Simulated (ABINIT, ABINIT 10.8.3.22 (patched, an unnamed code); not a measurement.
# RbH (Fm-3m): bands and cutoff in G0W0 with ABINIT

What does each rung of G0W0 on RbH (Fm-3m) cost, and what does it buy?

Method: LDA and many-body steps on it, plane waves, in ABINIT 10.8.3.22 (patched build).

The database entry behind the starting cell differs from later determinations by our own check (0.1 to 0.3 % short, probably kX units), so it need not match the best structure at ambient conditions.

## 1. The starting structure

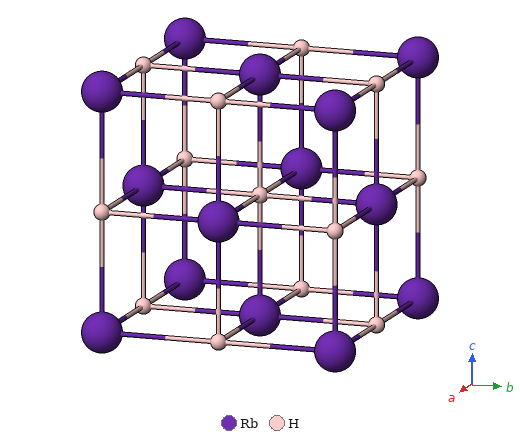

The cell as given, slightly off an axis (rubidium purple, hydrogen pink). This picture shows the conventional cell, with its axes. Some periodic images of atoms are drawn too.

The cell and positions come from the Crystallography Open Database and are kept as given unless a step says otherwise.

## 2. Empty states on the mesh, 4×4×4 mesh, 141 bands

This step: ABINIT 10.8.3.22 (patched build); DFT, LDA, plane waves, norm-conserving pseudopotentials.

The sums over transitions need many empty states on a uniform mesh; this step solves for them.

The input, run.abi:

```
acell 3*1.0 Angstrom
rprim 
  -0.000000000000 3.018500000000 3.018500000000
  3.018500000000 -0.000000000000 3.018500000000
  3.018500000000 3.018500000000 0.000000000000
ntypat 2
znucl 37 1
natom 2
typat 1 2
xred 
  0.000000000000 0.000000000000 0.000000000000
  0.500000000000 0.500000000000 0.500000000000
pp_dirpath "pseudos"
pseudos "Rb.upf, H.upf"
ecut 31
ngkpt 4 4 4
nshiftk 1
shiftk 0 0 0
kptopt 1
chksymbreak 0
iscf -2
irdden 1
istwfk *1
nband 141
nbdbuf 12
tolwfr 1e-09
nstep 60
prtvol 0
indata_prefix "in"
outdata_prefix "out"
tmpdata_prefix "tmp"
```

Run with:

```console
$ abinit run.abi > log
```

Numbers of over 12 decimals in the logs are rounded to 6 here.

What it wrote:

```text
.Version 10.8.3.22 of ABINIT. v10.8.2 released Aug 2026.

 Symmetries : space group Fm -3 m (#225); Bravais cF (face-center cubic)
[... echo of the input left out ...]
== DATASET  1 ==================================================================
-   mpi_nproc: 1, omp_nthreads: -1 (-1 if OMP is not activated)

--- !DatasetInfo
iteration_state: {dtset: 1, }
dimensions: {natom: 2, nkpt: 8, mband: 141, nsppol: 1, nspinor: 1, nspden: 1, mpw: 3119, }
cutoff_energies: {ecut:  31.0, pawecutdg:  -1.0, }
[...]
3.32764    3.32764    3.34072    3.40098    3.40098    3.40098    3.40188    3.40188
   3.40188    3.40420    3.40420    3.40420    3.40424    3.40424    3.40424    3.40614
   3.40614    3.56729    3.56738    3.60480    3.60480
 prteigrs : prtvol=0 or 1, do not print more k-points.

== END DATASET(S) ==============================================================
================================================================================

 -outvars: echo values of variables after computation  --------
            nband         141
             nkpt           8
          spgroup         225
 [... the other variables as echoed above ...]

 Calculation completed.
```

The job ended after 2.5 min (1 MPI rank of Intel Xeon Platinum 8259CL at 2.50GHz (Skylake/Cascade Lake), shared host; peak memory 0.12 GiB).

Numbers from this step:

```yaml
gap: 2.536 eV
k_of_the_valence_top: 0.5, 0, 0
k_of_the_conduction_bottom: 0.5, 0, 0
least_direct_gap: 2.536 eV
k_points_computed: 8
lowest_point_of_the_top_converged_band_above_the_valence_top: 92.3685 eV
```

On this mesh the gap is 2.536 eV.

The density comes from a self-consistent run that is not shown.

## 3. Screening, 4×4×4 mesh, 20 bands, screening to 62.6 eV

The RPA dielectric matrix is built and inverted for each q.

This step: RPA screening on LDA, plane waves, norm-conserving pseudopotentials.

run.abi, as its differences from that of step 2:

```diff
@@ -20,10 +20,11 @@
 chksymbreak 0
-iscf -2
-irdden 1
 istwfk *1
-nband 141
-nbdbuf 12
-tolwfr 1e-09
-nstep 60
-prtvol 0
+occopt 1
+irdwfk 1
+optdriver 3
+nband 20
+ecuteps 2.3
+inclvkb 2
+awtr 1
+symchi 1
 indata_prefix "in"
```

Run with:

```console
$ abinit run.abi > log
```

What it wrote:

```text
.Version 10.8.3.22 of ABINIT. v10.8.2 released Aug 2026.

 Symmetries : space group Fm -3 m (#225); Bravais cF (face-center cubic)
[... echo of the input left out ...]
== DATASET  1 ==================================================================
-   mpi_nproc: 1, omp_nthreads: -1 (-1 if OMP is not activated)

--- !DatasetInfo
iteration_state: {dtset: 1, }
dimensions: {natom: 2, nkpt: 8, mband: 20, nsppol: 1, nspinor: 1, nspden: 1, mpw: 3119, }
cutoff_energies: {ecut:  31.0, pawecutdg:  -1.0, }
electrons: {nelect:   1.00000000E+01, charge:   0.00000000E+00, occopt:   1.00000000E+00, tsmear:   1.00000000E-02, }

 SCREENING: Calculation of the susceptibility and dielectric matrices

 Based on a program developped by R.W. Godby, V. Olevano, G. Onida, and L. Reining.
 Incorporated in ABINIT by V. Olevano, G.-M. Rignanese, and M. Torrent.
.Using double precision arithmetic ; gwpc =  8

[... cell and pseudopotentials left out ...]
--------------------------------------------------------------------------------

 ==== K-mesh for the wavefunctions ====
 Number of points in the irreducible wedge :     8
[... list of points left out ...]
 Together with 48 symmetry operations and time-reversal symmetry
 yields    64 points in the full Brillouin Zone.

 ==== Q-mesh for the screening function ====
 Number of points in the irreducible wedge :     8
[... list of points left out ...]
 Together with 48 symmetry operations and time-reversal symmetry
 yields    64 points in the full Brillouin Zone.

 setmesh: FFT mesh size selected  =    25x   25x   25
          total number of points  =        15625

 vcoul_init : cutoff-mode = AUXILIARY_FUNCTION
 q-points for optical limit:   1
     1)      0.000010    0.000020    0.000030

- screening: taking advantage of time-reversal symmetry
- Maximum band index for partially occupied states nbvw = 5
- Remaining bands to be divided among processors   nbcw = 15
- Number of bands treated by each node ~15

 Number of electrons calculated from density =   10.0000; Expected =   10.0000
 average of density, n =  0.026940
 r_s =    2.0694
 omega_plasma =   15.8327 [eV]

 calculating chi0 at frequencies [eV] :
  1    0.000000E+00    0.000000E+00
  2    0.000000E+00    1.583272E+01

--------------------------------------------------------------------------------
  q-point number  1        q = ( 0.000000, 0.000000, 0.000000) [r.l.u.]
--------------------------------------------------------------------------------
[... chi0 elements left out ...]
 For q-point:  0.000010 0.000020 0.000030
  dielectric constant =   2.8902
  dielectric constant without local fields =   3.3045

  Average fulfillment of the sum rule on Im[epsilon] for q-point    1 :     42.64  [%]
[... wings left out ...]
  q-point number  2        q = ( 0.250000, 0.000000, 0.000000) [r.l.u.]
--------------------------------------------------------------------------------
[... chi0 elements left out ...]
  Average fulfillment of the sum rule on Im[epsilon] for q-point    2 :     75.09  [%]

 [... 6 further q-points ...]
```

Elapsed: 7 s, on 1 MPI rank; peak memory 0.14 GiB.

Numbers from this step:

```
ε∞ with local fields, on this mesh, along the program's q direction : 2.890
the same without local fields                                       : 3.304
plasma frequency                                                    : 15.83 eV
plane waves in the screening matrix                                 : 59
```

Local fields lower ε∞ by 13 %.

## 4. 20 bands, 62.6 eV

The self-energy is evaluated for the states that the input lists, and the levels follow from it, in one-shot runs by the linearised quasiparticle equation.

This step: G0W0 on LDA, plane waves, norm-conserving pseudopotentials.

run.abi, as its differences from that of step 3:

```diff
@@ -23,8 +23,17 @@
 irdwfk 1
-optdriver 3
+optdriver 4
 nband 20
+gwcalctyp 0
+ecutsigx 31
+symsigma 1
+nkptgw 2
+kptgw 
+  0.5000000000 0.0000000000 0.0000000000
+  0.0000000000 0.0000000000 0.0000000000
+bdgw 
+  3 8
+  2 9
 ecuteps 2.3
-inclvkb 2
-awtr 1
-symchi 1
+irdscr 1
+ppmodel 1
 indata_prefix "in"
```

Run with:

```console
$ abinit run.abi > log
```

What it wrote:

```text
.Version 10.8.3.22 of ABINIT. v10.8.2 released Aug 2026.

 Symmetries : space group Fm -3 m (#225); Bravais cF (face-center cubic)
[... echo of the input left out ...]
== DATASET  1 ==================================================================
-   mpi_nproc: 1, omp_nthreads: -1 (-1 if OMP is not activated)

--- !DatasetInfo
iteration_state: {dtset: 1, }
dimensions: {natom: 2, nkpt: 8, mband: 20, nsppol: 1, nspinor: 1, nspden: 1, mpw: 3119, }
cutoff_energies: {ecut:  31.0, pawecutdg:  -1.0, }
electrons: {nelect:   1.00000000E+01, charge:   0.00000000E+00, occopt:   1.00000000E+00, tsmear:   1.00000000E-02, }

 SIGMA: Calculation of the GW corrections

 Based on a program developped by R.W. Godby, V. Olevano, G. Onida, and L. Reining.
 Incorporated in ABINIT by V. Olevano, G.-M. Rignanese, and M. Torrent.
.Using double precision arithmetic ; gwpc =  8

[... cell and pseudopotentials left out ...]
--------------------------------------------------------------------------------

 ==== K-mesh for the wavefunctions ====
 Number of points in the irreducible wedge :     8
[... list of points left out ...]
 Together with 48 symmetry operations and time-reversal symmetry
 yields    64 points in the full Brillouin Zone.

 ==== Q-mesh for screening function ====
 Number of points in the irreducible wedge :     8
[... list of points left out ...]
 Together with 48 symmetry operations and time-reversal symmetry
 yields    64 points in the full Brillouin Zone.

 vcoul_init : cutoff-mode = AUXILIARY_FUNCTION
 q-points for optical limit:   1
     1)      0.000010    0.000020    0.000030
 setmesh: FFT mesh size selected  =    45x   45x   45
          total number of points  =        91125

 Number of electrons calculated from density =   10.0000; Expected =   10.0000
 average of density, n =  0.026940
 r_s =    2.0694
 omega_plasma =   15.8327 [eV]

 === KS Band Gaps ===
  >>>> For spin  1
   Minimum direct gap =   2.5356 [eV], located at k-point      :   0.5000  0.0000  0.0000
   Fundamental gap    =   2.5356 [eV], Top of valence bands at :   0.5000  0.0000  0.0000
                                       Bottom of conduction at :   0.5000  0.0000  0.0000
 SIGMA fundamental parameters:
 PLASMON POLE MODEL  1
 number of plane-waves for SigmaX                 3119
 number of plane-waves for SigmaC and W             59
 number of plane-waves for wavefunctions          3119
 number of bands                                    20
 number of independent spin polarizations            1
 number of spinorial components                      1
 number of k-points in IBZ                           8
 number of q-points in IBZ                           8
 number of symmetry operations                      48
 number of k-points in BZ                           64
 number of q-points in BZ                           64
 number of frequencies for dSigma/dE                 9
 frequency step for dSigma/dE [eV]                0.25
 number of omega for Sigma on real axis              0
 max omega for Sigma on real axis  [eV]           0.00
 zcut for avoiding poles [eV]                     0.10

 EPSILON^-1 parameters (SCR file):
 dimension of the eps^-1 matrix on file             59
 dimension of the eps^-1 matrix used                59
 number of plane-waves for wavefunctions          3119
 number of bands                                    20
 number of q-points in IBZ                           8
 number of frequencies                               2
 number of real frequencies                          1
 number of imag frequencies                          1

 matrix elements of self-energy operator (all in [eV])

 Perturbative Calculation

--- !SelfEnergy_ee
iteration_state: {dtset: 1, }
kpoint     : [   0.500,    0.000,    0.000, ]
spin       : 1
KS_gap     :    2.536
QP_gap     :    4.850
Delta_QP_KS:    2.315
data: !SigmaeeData |
     Band     E0 <VxcDFT>   SigX SigC(E0)      Z dSigC/dE  Sig(E)    E-E0       E
        3 -10.629 -15.147 -20.890   3.210   0.786  -0.272 -17.139  -1.992 -12.621
        4 -10.629 -15.147 -20.890   3.210   0.786  -0.272 -17.139  -1.992 -12.621
        5  -0.550 -10.050 -13.445   2.120   0.788  -0.270 -11.054  -1.003  -1.554
        6   1.985  -6.866  -2.799  -2.508   0.841  -0.188  -5.554   1.311   3.297
        7   5.472  -8.410  -3.519  -2.540   0.836  -0.196  -6.445   1.966   7.438
        8   5.472  -8.410  -3.519  -2.540   0.836  -0.196  -6.445   1.966   7.438

--- !SelfEnergy_ee
iteration_state: {dtset: 1, }
kpoint     : [   0.000,    0.000,    0.000, ]
spin       : 1
KS_gap     :    8.543
QP_gap     :   11.246
Delta_QP_KS:    2.703
data: !SigmaeeData |
     Band     E0 <VxcDFT>   SigX SigC(E0)      Z dSigC/dE  Sig(E)    E-E0       E
[...]
7   6.044  -8.470  -3.307  -2.724   0.831  -0.204  -6.444   2.027   8.070
        8   6.044  -8.470  -3.307  -2.724   0.831  -0.204  -6.444   2.027   8.070
        9   6.044  -8.470  -3.307  -2.724   0.831  -0.204  -6.444   2.027   8.070

== END DATASET(S) ==============================================================
================================================================================

 -outvars: echo values of variables after computation  --------
           etotal      0.0000000000E+00
            nband          20
             nkpt           8
          spgroup         225
 [... the other variables as echoed above ...]

 Calculation completed.
```

Run time: 5.4 s. Hardware: 1 MPI rank; peak memory 0.2 GiB.

Numbers from this step:

| Quantity | Value |
| --- | --- |
| G0W0 gap on the points computed | 4.851 eV |
| starting gap on the mesh | 2.536 eV |
| k of the valence top | 0.5, 0, 0 |
| k of the conduction bottom | 0.5, 0, 0 |
| Z at the valence top | 0.788 |
| Z at the conduction bottom | 0.841 |
| least direct G0W0 gap on the computed points | 4.851 eV |

The gap on the mesh goes from 2.54 eV to 4.85 eV, a correction of +2.32 eV.

## 5. Screening, 4×4×4 mesh, 55 bands, screening to 114.3 eV

This step: RPA screening on LDA, plane waves, norm-conserving pseudopotentials.

run.abi, as its differences from that of step 4:

```diff
@@ -23,17 +23,8 @@
 irdwfk 1
-optdriver 4
-nband 20
-gwcalctyp 0
-ecutsigx 31
-symsigma 1
-nkptgw 2
-kptgw 
-  0.5000000000 0.0000000000 0.0000000000
-  0.0000000000 0.0000000000 0.0000000000
-bdgw 
-  3 8
-  2 9
-ecuteps 2.3
-irdscr 1
-ppmodel 1
+optdriver 3
+nband 55
+ecuteps 4.2
+inclvkb 2
+awtr 1
+symchi 1
 indata_prefix "in"
```

Run with:

```console
$ abinit run.abi > log
```

What it wrote:

```text
.Version 10.8.3.22 of ABINIT. v10.8.2 released Aug 2026.

 Symmetries : space group Fm -3 m (#225); Bravais cF (face-center cubic)
[... echo of the input left out ...]
== DATASET  1 ==================================================================
-   mpi_nproc: 1, omp_nthreads: -1 (-1 if OMP is not activated)

--- !DatasetInfo
iteration_state: {dtset: 1, }
dimensions: {natom: 2, nkpt: 8, mband: 55, nsppol: 1, nspinor: 1, nspden: 1, mpw: 3119, }
cutoff_energies: {ecut:  31.0, pawecutdg:  -1.0, }
electrons: {nelect:   1.00000000E+01, charge:   0.00000000E+00, occopt:   1.00000000E+00, tsmear:   1.00000000E-02, }

 SCREENING: Calculation of the susceptibility and dielectric matrices

 Based on a program developped by R.W. Godby, V. Olevano, G. Onida, and L. Reining.
 Incorporated in ABINIT by V. Olevano, G.-M. Rignanese, and M. Torrent.
.Using double precision arithmetic ; gwpc =  8

[... cell and pseudopotentials left out ...]
--------------------------------------------------------------------------------

 ==== K-mesh for the wavefunctions ====
 Number of points in the irreducible wedge :     8
[... list of points left out ...]
 Together with 48 symmetry operations and time-reversal symmetry
 yields    64 points in the full Brillouin Zone.

 ==== Q-mesh for the screening function ====
 Number of points in the irreducible wedge :     8
[... list of points left out ...]
 Together with 48 symmetry operations and time-reversal symmetry
 yields    64 points in the full Brillouin Zone.

 setmesh: FFT mesh size selected  =    27x   27x   27
          total number of points  =        19683

 vcoul_init : cutoff-mode = AUXILIARY_FUNCTION
 q-points for optical limit:   1
     1)      0.000010    0.000020    0.000030

- screening: taking advantage of time-reversal symmetry
- Maximum band index for partially occupied states nbvw = 5
- Remaining bands to be divided among processors   nbcw = 50
- Number of bands treated by each node ~50

 Number of electrons calculated from density =   10.0000; Expected =   10.0000
 average of density, n =  0.026940
 r_s =    2.0694
 omega_plasma =   15.8327 [eV]

 calculating chi0 at frequencies [eV] :
  1    0.000000E+00    0.000000E+00
  2    0.000000E+00    1.583272E+01

--------------------------------------------------------------------------------
  q-point number  1        q = ( 0.000000, 0.000000, 0.000000) [r.l.u.]
--------------------------------------------------------------------------------
[... chi0 elements left out ...]
 For q-point:  0.000010 0.000020 0.000030
  dielectric constant =   2.9004
  dielectric constant without local fields =   3.3185

  Average fulfillment of the sum rule on Im[epsilon] for q-point    1 :     75.62  [%]
[... wings left out ...]
  q-point number  2        q = ( 0.250000, 0.000000, 0.000000) [r.l.u.]
--------------------------------------------------------------------------------
[... chi0 elements left out ...]
  Average fulfillment of the sum rule on Im[epsilon] for q-point    2 :     89.61  [%]

 [... 6 further q-points ...]
```

It took 21 s on 1 MPI rank; peak memory 0.23 GiB.

This step gave:

- ε∞ with local fields, on this mesh, along the program's q direction: 2.900
- the same without local fields: 3.318
- plasma frequency: 15.83 eV
- plane waves in the screening matrix: 169

(Continued in part 2 of 2.)

[Paths, hosts, dates, memory and timing lines, banners, echoed tables and standing remarks are left out of the program output.]

[Logs are printed without paths, hosts, clocks, repeated set-up lines and the standing remarks that a program may print on its own settings, such as how far it seeks lower states.]

[Runs of the session that timed out or met a known fault of the program may be left out.]

[Hosts, paths, dates, database ids (printed as entryN), source tags and the programs' standing remarks are cut or masked in the printed files.]

[G0W0 gaps are taken among the corrected bands and points alone; a level outside them can change the order at an edge.]

[Where the unnamed code stands beside ABINIT at settings called matched, ABINIT's density can come from a denser mesh and the files from another edition; pairs whose starting gaps differed by over 0.03 eV were left out, so agreement reads better than it is.]
